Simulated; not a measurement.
# Nb: elastic-constant calculation (part 1 of 2)

- system: Nb (1 atom in the cell)
- method: DFT, r2SCAN, all-electron LAPW, scalar-relativistic; elastic constants from stresses of strained cells, no spin polarisation

The structure derives from an entry of the Crystallography Open Database. Figures and captions count atoms from 1; the log counts them from 0 in places.

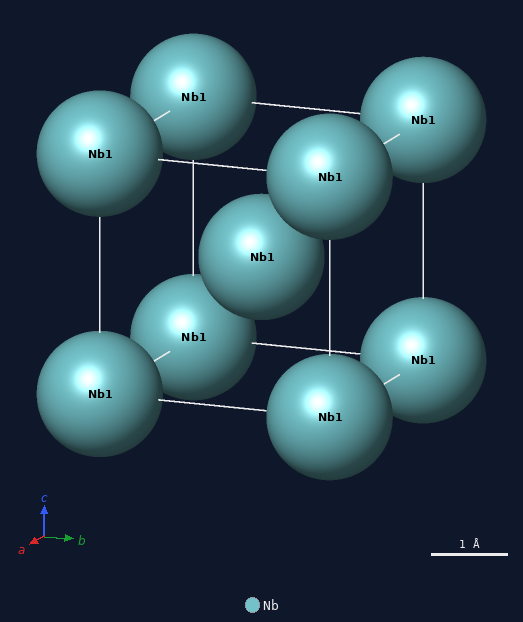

The structure as given in the input (spheres-only view of the cell 2 times as large as that of the calculation, set on its symmetry axes, seen slightly off an axis; atoms are numbered from 1 in the order of the input). An atom can appear more than once, as a periodic image.

## The input
```yaml
crystal:
  lattice:
    - [-1.65161470643, 1.65161470643, 1.65161470643]
    - [1.65161470643, -1.65161470643, 1.65161470643]
    - [1.65161470643, 1.65161470643, -1.65161470643]
  atoms:
    - { symbol: Nb, position: [0.0, 0.0, 0.0] }
kpoints:
  mp_grid: { grid: [26, 26, 26] }
scf:
  occupations: { method: fermi_dirac, width: 0.05 }
hamiltonian:
  xc: r2scan
  pseudopotentials: { kind: all_electron, lapw: { basis_error: 0.001 } }
elastic:
  mode: relaxed_ion
  stencil: four_point
  amplitude: 0.008
```

Machine: 1 thread of AMD EPYC (Zen 5), 32 GiB of memory available, shared host.

Launched with:
```bash
dft run input.yaml --threads 1 --pin off --max-ram 2560MiB --backend cpu --events-out ev --progress --plain --runs-dir out
```

## Log
```
LAPW: plane waves up to 7.851 Å⁻¹, error target 1.0e-3 eV per atom; small_component_spin mean_spin; Nb in spheres of 1.387 Å, 29 of its electrons in bands, Dirac shells [] (how accurate: hamiltonian.pseudopotentials.lapw.basis_error, Limitations)
Engine: dft, x86_64-unknown-linux-gnu
Pseudopotentials: kind: all_electron
Pseudopotential: Nb, LAPW, valence charge 29, lapw/all_electron/scalar/gaussian/Nb, Koelling and Harmon's equation, gaussian nucleus
Functional definition: r2SCAN
  parameter k0 = 0.174
  parameter k1 = 0.065
  parameter a1 = 4.9479
  exchange = r2scan_x(k0 = k0, k1 = k1, a1 = a1)
  correlation = r2scan_c
Crystal: 1 atoms, lattice volume = 18.021 Å³
Basis set: ecut = 234.8310249171332 eV, 141 PW (Γ), exchange–correlation at level 3
Bands: 19, of which v1, the nominal top of the filled ones, is band 15 counted from 1 (14 counted from 0)
Symmetry: 48 space group operations
Space group: Im-3m (ITA 229), of the structure as read, at distance tolerance 2.6e-5 Å
k-points: 511 of 17576
Non-local potential: Nb, projectors of the file, none
Initial density: superposition of atomic densities (chi_scale 0.1, normalization cell)
Initial wavefunctions: plane waves of lowest kinetic energy (no species holds an atomic orbital)
Functional: x = r2scan, c = r2scan; τ floored in thin density (d = 2e-4 eV/Å³)
iter 1 solved again at ethr=9.91e-4 eV; its pass at ethr=1.00e-1 eV (dr2=2.87e-1 eV) is discarded
SCF iter   1: F=—  HF=-103961.898047 eV  |F-HF|=—  |Δ(HF+E_count)|=         —  Δρ=4.60e-2  dr2=2.88e-1  dr2_τ=1.66e-1  ethr=9.91e-4  ⟨swp⟩=2.3  Hψ=59413  notcnv=0
preconditioner: auto → Kerker (q_TF=auto, 2.953 Å⁻¹)  [metal: Δε(μ)=0.011 eV  Ē_g=8.242 eV  σ=0.050 eV  W_gap=0.06  n_scr=12 (ndim 8)  ℏωp=19.6 eV  f_vac=0.000  D(μ)=1.22/eV (n_scr^D=12)]
SCF iter   2: F=—  HF=-103961.550112 eV  |F-HF|=—  |Δ(HF+E_count)|=   3.48e-1  Δρ=2.36e-2  dr2=8.71e-2  dr2_τ=1.41e-1  ethr=9.91e-4  ⟨swp⟩=2.1  Hψ=30177  notcnv=0
SCF iter   3: F=—  HF=-103961.563835 eV  |F-HF|=—  |Δ(HF+E_count)|=   1.37e-2  Δρ=1.32e-2  dr2=3.18e-2  dr2_τ=1.12e-3  ethr=3.00e-4  ⟨swp⟩=2.0  Hψ=28727  notcnv=0
SCF iter   4: F=—  HF=-103961.574581 eV  |F-HF|=—  |Δ(HF+E_count)|=         —  Δρ=4.59e-3  dr2=4.62e-3  dr2_τ=9.69e-3  ethr=1.10e-4  ⟨swp⟩=2.0  Hψ=29730  notcnv=0
the basis was enlarged: its passes take 1.3 MiB over the memory plan, 1 of 1 planned eigensolver slots
iter 5 solved again at ethr=6.48e-7 eV; its pass at ethr=1.59e-5 eV (dr2=1.88e-4 eV) is discarded
SCF iter   5: F=—  HF=-103961.575431 eV  |F-HF|=—  |Δ(HF+E_count)|=   8.50e-4  Δρ=1.13e-3  dr2=1.88e-4  dr2_τ=9.70e-4  ethr=6.48e-7  ⟨swp⟩=2.0  Hψ=47238  notcnv=0
SCF iter   6: F=—  HF=-103961.575470 eV  |F-HF|=—  |Δ(HF+E_count)|=   3.93e-5  Δρ=2.54e-4  dr2=7.35e-6  dr2_τ=3.36e-7  ethr=6.47e-7  ⟨swp⟩=2.0  Hψ=27962  notcnv=0
SCF iter   7: F=—  HF=-103961.575465 eV  |F-HF|=—  |Δ(HF+E_count)|=   4.74e-6  Δρ=2.42e-5  dr2=4.62e-8  dr2_τ=1.01e-7  ethr=2.53e-8  ⟨swp⟩=2.8  Hψ=28521  notcnv=0
SCF iter   8: F=—  HF=-103961.575465 eV  |F-HF|=—  |Δ(HF+E_count)|=   4.55e-8  Δρ=5.42e-6  dr2=2.99e-9  dr2_τ=5.02e-9  ethr=1.59e-10  ⟨swp⟩=3.0  Hψ=29902  notcnv=0
SCF iter   9: F=—  HF=-103961.575465 eV  |F-HF|=—  |Δ(HF+E_count)|=   2.07e-8  Δρ=1.04e-6  dr2=1.08e-10  dr2_τ=5.64e-10  ethr=1.03e-11  ⟨swp⟩=3.0  Hψ=28990  notcnv=0
SCF iter  10: F=—  HF=-103961.575465 eV  |F-HF|=—  |Δ(HF+E_count)|=   1.70e-9  Δρ=1.39e-7  dr2=1.96e-12  dr2_τ=1.62e-10  ethr=4.09e-12 (applied; sched 1.00e-12)  ⟨swp⟩=2.0  Hψ=27963  notcnv=0
SCF iter  11: F=—  HF=-103961.575465 eV  |F-HF|=—  |Δ(HF+E_count)|=  3.78e-10  Δρ=5.35e-8  dr2=1.78e-13  dr2_τ=5.49e-13  ethr=4.09e-12 (applied; sched 1.00e-12)  ⟨swp⟩=2.0  Hψ=27963  notcnv=0
SCF iter  12: F=-103961.575465 eV  HF=-103961.575465 eV  |F-HF|=1.46e-11  |Δ(HF+E_count)|=  2.47e-10  Δρ=1.92e-8  dr2=1.42e-14  dr2_τ=2.79e-14  ethr=4.09e-12 (applied; sched 1.00e-12)  ⟨swp⟩=2.0  Hψ=27963  notcnv=0
SCF 1 converged in 12 iterations: F = -103961.575465 eV  dr2 = 1.42e-14
Initial density: handed on by an earlier stage of this run
Initial wavefunctions: those handed on with the density
iter 1 solved again at ethr=1.00e-12 eV; its pass at ethr=1.00e-1 eV (dr2=4.60e-11 eV) is discarded
SCF iter   1: F=—  HF=-103961.575472 eV  |F-HF|=—  |Δ(HF+E_count)|=         —  Δρ=1.63e-6  dr2=1.07e-10  dr2_τ=2.79e-11  ethr=5.11e-12 (applied; sched 1.00e-12)  ⟨swp⟩=4.9  Hψ=53748  notcnv=0
preconditioner: auto → Kerker (q_TF=auto, 2.953 Å⁻¹)  [metal: Δε(μ)=0.008 eV  Ē_g=8.018 eV  σ=0.050 eV  W_gap=0.04  n_scr=12 (ndim 8)  ℏωp=19.6 eV  f_vac=0.000  D(μ)=1.40/eV (n_scr^D=12)]
SCF iter   2: F=—  HF=-103961.575465 eV  |F-HF|=—  |Δ(HF+E_count)|=   6.39e-6  Δρ=7.08e-7  dr2=1.13e-11  dr2_τ=2.25e-11  ethr=5.18e-12 (applied; sched 1.00e-12)  ⟨swp⟩=4.0  Hψ=34521  notcnv=0
SCF iter   3: F=—  HF=-103961.575465 eV  |F-HF|=—  |Δ(HF+E_count)|=  4.22e-10  Δρ=4.87e-7  dr2=5.62e-12  dr2_τ=2.99e-12  ethr=4.09e-12 (applied; sched 1.00e-12)  ⟨swp⟩=2.0  Hψ=27963  notcnv=0
SCF iter   4: F=—  HF=-103961.575465 eV  |F-HF|=—  |Δ(HF+E_count)|=  5.97e-10  Δρ=2.72e-7  dr2=2.43e-12  dr2_τ=9.81e-13  ethr=4.09e-12 (applied; sched 1.00e-12)  ⟨swp⟩=2.0  Hψ=27963  notcnv=0
SCF iter   5: F=—  HF=-103961.575465 eV  |F-HF|=—  |Δ(HF+E_count)|=  3.93e-10  Δρ=1.92e-7  dr2=1.49e-12  dr2_τ=2.94e-13  ethr=4.09e-12 (applied; sched 1.00e-12)  ⟨swp⟩=2.0  Hψ=27963  notcnv=0
SCF iter   6: F=—  HF=-103961.575465 eV  |F-HF|=—  |Δ(HF+E_count)|=  7.28e-11  Δρ=1.69e-7  dr2=1.16e-12  dr2_τ=2.77e-13  ethr=4.09e-12 (applied; sched 1.00e-12)  ⟨swp⟩=2.0  Hψ=27963  notcnv=0
SCF iter   7: F=—  HF=-103961.575465 eV  |F-HF|=—  |Δ(HF+E_count)|=  1.46e-11  Δρ=1.32e-7  dr2=7.04e-13  dr2_τ=1.58e-13  ethr=4.09e-12 (applied; sched 1.00e-12)  ⟨swp⟩=2.0  Hψ=27963  notcnv=0
SCF iter   8: F=—  HF=-103961.575465 eV  |F-HF|=—  |Δ(HF+E_count)|=  1.16e-10  Δρ=1.01e-7  dr2=4.13e-13  dr2_τ=9.27e-14  ethr=4.09e-12 (applied; sched 1.00e-12)  ⟨swp⟩=2.0  Hψ=27963  notcnv=0
SCF iter   9: F=—  HF=-103961.575465 eV  |F-HF|=—  |Δ(HF+E_count)|=  1.46e-11  Δρ=6.44e-8  dr2=1.68e-13  dr2_τ=3.77e-14  ethr=4.09e-12 (applied; sched 1.00e-12)  ⟨swp⟩=2.0  Hψ=27963  notcnv=0
SCF iter  10: F=-103961.575465 eV  HF=-103961.575465 eV  |F-HF|=1.89e-10  |Δ(HF+E_count)|=  4.37e-11  Δρ=2.53e-10  dr2=6.46e-18  dr2_τ=1.65e-19  ethr=4.09e-12 (applied; sched 1.00e-12)  ⟨swp⟩=2.0  Hψ=27963  notcnv=0
SCF 2 converged in 10 iterations: F = -103961.575465 eV  dr2 = 6.46e-18
Crystal: 1 atoms, lattice volume = 17.733 Å³
Basis set: ecut = 237.36976944185568 eV, 141 PW (Γ), exchange–correlation at level 3
Symmetry: 16 space group operations
k-points: 1330 of 17576
Initial wavefunctions: plane waves of lowest kinetic energy (no species holds an atomic orbital; no wavefunctions were taken with the density)
iter 1 solved again at ethr=5.86e-7 eV; its pass at ethr=1.00e-1 eV (dr2=1.70e-4 eV) is discarded
SCF iter   1: F=—  HF=-103961.571741 eV  |F-HF|=—  |Δ(HF+E_count)|=         —  Δρ=1.07e-3  dr2=1.45e-4  dr2_τ=3.44e-4  ethr=5.86e-7  ⟨swp⟩=4.7  Hψ=190538  notcnv=0
preconditioner: auto → Kerker (q_TF=auto, 2.961 Å⁻¹)  [metal: Δε(μ)=0.001 eV  Ē_g=8.137 eV  σ=0.050 eV  W_gap=0.00  n_scr=12 (ndim 8)  ℏωp=19.7 eV  f_vac=0.000  D(μ)=1.39/eV (n_scr^D=12)]
SCF iter   2: F=—  HF=-103961.571699 eV  |F-HF|=—  |Δ(HF+E_count)|=   4.21e-5  Δρ=6.45e-4  dr2=5.49e-5  dr2_τ=8.14e-6  ethr=5.00e-7  ⟨swp⟩=2.0  Hψ=72781  notcnv=0
SCF iter   3: F=—  HF=-103961.571723 eV  |F-HF|=—  |Δ(HF+E_count)|=   2.41e-5  Δρ=3.55e-4  dr2=1.82e-5  dr2_τ=2.07e-6  ethr=1.89e-7  ⟨swp⟩=2.0  Hψ=72782  notcnv=0
iter 4 solved again at ethr=5.84e-9 eV; its pass at ethr=6.27e-8 eV (dr2=1.69e-6 eV) is discarded
SCF iter   4: F=—  HF=-103961.571730 eV  |F-HF|=—  |Δ(HF+E_count)|=   7.14e-6  Δρ=9.86e-5  dr2=1.69e-6  dr2_τ=6.08e-6  ethr=5.84e-9  ⟨swp⟩=2.0  Hψ=123129  notcnv=0
SCF iter   5: F=—  HF=-103961.571730 eV  |F-HF|=—  |Δ(HF+E_count)|=   3.99e-7  Δρ=2.60e-5  dr2=1.20e-7  dr2_τ=3.84e-7  ethr=5.82e-9  ⟨swp⟩=2.0  Hψ=72837  notcnv=0
SCF iter   6: F=—  HF=-103961.571731 eV  |F-HF|=—  |Δ(HF+E_count)|=   6.94e-8  Δρ=6.79e-6  dr2=5.30e-9  dr2_τ=3.08e-10  ethr=4.14e-10  ⟨swp⟩=2.0  Hψ=72784  notcnv=0
SCF iter   7: F=—  HF=-103961.571731 eV  |F-HF|=—  |Δ(HF+E_count)|=   5.01e-9  Δρ=1.43e-6  dr2=2.87e-10  dr2_τ=2.64e-12  ethr=1.83e-11  ⟨swp⟩=2.9  Hψ=74443  notcnv=0
SCF iter   8: F=—  HF=-103961.571731 eV  |F-HF|=—  |Δ(HF+E_count)|=  1.89e-10  Δρ=3.62e-7  dr2=1.97e-11  dr2_τ=1.66e-12  ethr=4.08e-12 (applied; sched 1.00e-12)  ⟨swp⟩=2.0  Hψ=72781  notcnv=0
SCF iter   9: F=—  HF=-103961.571731 eV  |F-HF|=—  |Δ(HF+E_count)|=  7.28e-11  Δρ=6.44e-8  dr2=7.82e-13  dr2_τ=9.28e-13  ethr=4.08e-12 (applied; sched 1.00e-12)  ⟨swp⟩=2.0  Hψ=72780  notcnv=0
SCF iter  10: F=—  HF=-103961.571731 eV  |F-HF|=—  |Δ(HF+E_count)|=  1.02e-10  Δρ=2.62e-8  dr2=1.04e-13  dr2_τ=2.07e-14  ethr=4.08e-12 (applied; sched 1.00e-12)  ⟨swp⟩=2.0  Hψ=72780  notcnv=0
SCF iter  11: F=-103961.571731 eV  HF=-103961.571731 eV  |F-HF|=0.00e0  |Δ(HF+E_count)|=  1.02e-10  Δρ=1.55e-8  dr2=1.66e-14  dr2_τ=1.06e-14  ethr=4.08e-12 (applied; sched 1.00e-12)  ⟨swp⟩=2.0  Hψ=72780  notcnv=0
SCF 3 converged in 11 iterations: F = -103961.571731 eV  dr2 = 1.66e-14
Crystal: 1 atoms, lattice volume = 17.877 Å³
Basis set: ecut = 236.0918664108268 eV, 141 PW (Γ), exchange–correlation at level 3
iter 1 solved again at ethr=1.67e-7 eV; its pass at ethr=1.00e-1 eV (dr2=4.83e-5 eV) is discarded
SCF iter   1: F=—  HF=-103961.574553 eV  |F-HF|=—  |Δ(HF+E_count)|=         —  Δρ=5.22e-4  dr2=3.46e-5  dr2_τ=8.25e-5  ethr=1.67e-7  ⟨swp⟩=4.9  Hψ=201330  notcnv=0
preconditioner: auto → Kerker (q_TF=auto, 2.957 Å⁻¹)  [metal: Δε(μ)=0.004 eV  Ē_g=8.077 eV  σ=0.050 eV  W_gap=0.02  n_scr=12 (ndim 8)  ℏωp=19.6 eV  f_vac=0.000  D(μ)=1.39/eV (n_scr^D=12)]
SCF iter   2: F=—  HF=-103961.574543 eV  |F-HF|=—  |Δ(HF+E_count)|=   9.97e-6  Δρ=3.15e-4  dr2=1.31e-5  dr2_τ=1.87e-6  ethr=1.19e-7  ⟨swp⟩=2.0  Hψ=72781  notcnv=0
SCF iter   3: F=—  HF=-103961.574544 eV  |F-HF|=—  |Δ(HF+E_count)|=   9.15e-7  Δρ=1.74e-4  dr2=4.38e-6  dr2_τ=4.42e-7  ethr=4.53e-8  ⟨swp⟩=2.3  Hψ=73232  notcnv=0
iter 4 solved again at ethr=1.38e-9 eV; its pass at ethr=1.51e-8 eV (dr2=4.02e-7 eV) is discarded
SCF iter   4: F=—  HF=-103961.574545 eV  |F-HF|=—  |Δ(HF+E_count)|=   1.81e-6  Δρ=4.78e-5  dr2=4.00e-7  dr2_τ=1.47e-6  ethr=1.38e-9  ⟨swp⟩=2.0  Hψ=123300  notcnv=0
SCF iter   5: F=—  HF=-103961.574545 eV  |F-HF|=—  |Δ(HF+E_count)|=   9.14e-8  Δρ=1.26e-5  dr2=2.87e-8  dr2_τ=1.01e-7  ethr=1.38e-9  ⟨swp⟩=2.1  Hψ=72862  notcnv=0
SCF iter   6: F=—  HF=-103961.574545 eV  |F-HF|=—  |Δ(HF+E_count)|=   1.15e-8  Δρ=3.27e-6  dr2=1.22e-9  dr2_τ=1.07e-10  ethr=9.89e-11  ⟨swp⟩=2.0  Hψ=72783  notcnv=0
SCF iter   7: F=—  HF=-103961.574545 eV  |F-HF|=—  |Δ(HF+E_count)|=   1.28e-9  Δρ=6.87e-7  dr2=6.54e-11  dr2_τ=5.61e-13  ethr=4.23e-12 (applied; sched 4.19e-12)  ⟨swp⟩=3.0  Hψ=74655  notcnv=0
SCF iter   8: F=—  HF=-103961.574545 eV  |F-HF|=—  |Δ(HF+E_count)|=  1.46e-11  Δρ=1.73e-7  dr2=4.55e-12  dr2_τ=2.44e-13  ethr=4.08e-12 (applied; sched 1.00e-12)  ⟨swp⟩=2.0  Hψ=72781  notcnv=0
SCF iter   9: F=—  HF=-103961.574545 eV  |F-HF|=—  |Δ(HF+E_count)|=    0.00e0  Δρ=3.50e-8  dr2=2.21e-13  dr2_τ=1.67e-13  ethr=4.08e-12 (applied; sched 1.00e-12)  ⟨swp⟩=2.0  Hψ=72781  notcnv=0
SCF iter  10: F=-103961.574545 eV  HF=-103961.574545 eV  |F-HF|=1.46e-10  |Δ(HF+E_count)|=  4.37e-11  Δρ=1.61e-8  dr2=2.38e-14  dr2_τ=1.23e-14  ethr=4.08e-12 (applied; sched 1.00e-12)  ⟨swp⟩=2.0  Hψ=72781  notcnv=0
SCF 4 converged in 10 iterations: F = -103961.574545 eV  dr2 = 2.38e-14
Crystal: 1 atoms, lattice volume = 18.165 Å³
Basis set: ecut = 233.5868833894208 eV, 141 PW (Γ), exchange–correlation at level 3
iter 1 solved again at ethr=8.24e-8 eV; its pass at ethr=1.00e-1 eV (dr2=2.39e-5 eV) is discarded
SCF iter   1: F=—  HF=-103961.574558 eV  |F-HF|=—  |Δ(HF+E_count)|=         —  Δρ=4.98e-4  dr2=3.16e-5  dr2_τ=7.61e-5  ethr=8.24e-8  ⟨swp⟩=5.0  Hψ=207586  notcnv=0
preconditioner: auto → Kerker (q_TF=auto, 2.950 Å⁻¹)  [metal: Δε(μ)=0.004 eV  Ē_g=7.958 eV  σ=0.050 eV  W_gap=0.02  n_scr=12 (ndim 8)  ℏωp=19.5 eV  f_vac=0.000  D(μ)=1.41/eV (n_scr^D=12)]
SCF iter   2: F=—  HF=-103961.574549 eV  |F-HF|=—  |Δ(HF+E_count)|=   9.02e-6  Δρ=3.02e-4  dr2=1.21e-5  dr2_τ=1.63e-6  ethr=8.24e-8  ⟨swp⟩=2.0  Hψ=72791  notcnv=0
SCF iter   3: F=—  HF=-103961.574551 eV  |F-HF|=—  |Δ(HF+E_count)|=   1.90e-6  Δρ=1.69e-4  dr2=4.15e-6  dr2_τ=3.62e-7  ethr=4.18e-8  ⟨swp⟩=2.4  Hψ=73305  notcnv=0
iter 4 solved again at ethr=1.28e-9 eV; its pass at ethr=1.43e-8 eV (dr2=3.70e-7 eV) is discarded
SCF iter   4: F=—  HF=-103961.574553 eV  |F-HF|=—  |Δ(HF+E_count)|=   1.79e-6  Δρ=4.56e-5  dr2=3.69e-7  dr2_τ=1.30e-6  ethr=1.28e-9  ⟨swp⟩=2.0  Hψ=123384  notcnv=0
SCF iter   5: F=—  HF=-103961.574553 eV  |F-HF|=—  |Δ(HF+E_count)|=   9.28e-8  Δρ=1.21e-5  dr2=2.66e-8  dr2_τ=1.10e-7  ethr=1.27e-9  ⟨swp⟩=2.1  Hψ=72962  notcnv=0
SCF iter   6: F=—  HF=-103961.574553 eV  |F-HF|=—  |Δ(HF+E_count)|=   2.27e-8  Δρ=3.01e-6  dr2=1.00e-9  dr2_τ=1.72e-10  ethr=9.16e-11  ⟨swp⟩=2.0  Hψ=72793  notcnv=0
SCF iter   7: F=—  HF=-103961.574553 eV  |F-HF|=—  |Δ(HF+E_count)|=   1.34e-9  Δρ=6.11e-7  dr2=5.13e-11  dr2_τ=2.07e-13  ethr=4.23e-12 (applied; sched 3.46e-12)  ⟨swp⟩=2.9  Hψ=74559  notcnv=0
SCF iter   8: F=—  HF=-103961.574553 eV  |F-HF|=—  |Δ(HF+E_count)|=  3.64e-10  Δρ=1.54e-7  dr2=3.61e-12  dr2_τ=8.50e-14  ethr=4.09e-12 (applied; sched 1.00e-12)  ⟨swp⟩=2.0  Hψ=72789  notcnv=0
SCF iter   9: F=—  HF=-103961.574553 eV  |F-HF|=—  |Δ(HF+E_count)|=  1.02e-10  Δρ=3.32e-8  dr2=2.03e-13  dr2_τ=3.10e-14  ethr=4.09e-12 (applied; sched 1.00e-12)  ⟨swp⟩=2.0  Hψ=72789  notcnv=0
SCF iter  10: F=-103961.574553 eV  HF=-103961.574553 eV  |F-HF|=2.91e-11  |Δ(HF+E_count)|=  2.91e-11  Δρ=1.48e-8  dr2=1.91e-14  dr2_τ=4.29e-15  ethr=4.09e-12 (applied; sched 1.00e-12)  ⟨swp⟩=2.0  Hψ=72789  notcnv=0
SCF 5 converged in 10 iterations: F = -103961.574553 eV  dr2 = 1.91e-14
Crystal: 1 atoms, lattice volume = 18.310 Å³
Basis set: ecut = 232.35909070920664 eV, 141 PW (Γ), exchange–correlation at level 3
iter 1 solved again at ethr=3.60e-7 eV; its pass at ethr=1.00e-1 eV (dr2=1.04e-4 eV) is discarded
```

The r2SCAN elastic-constant run behind this took 6.2 min of wall time on one thread of AMD EPYC 9R45 (Zen 5). The machine was shared, and the program was a development build.
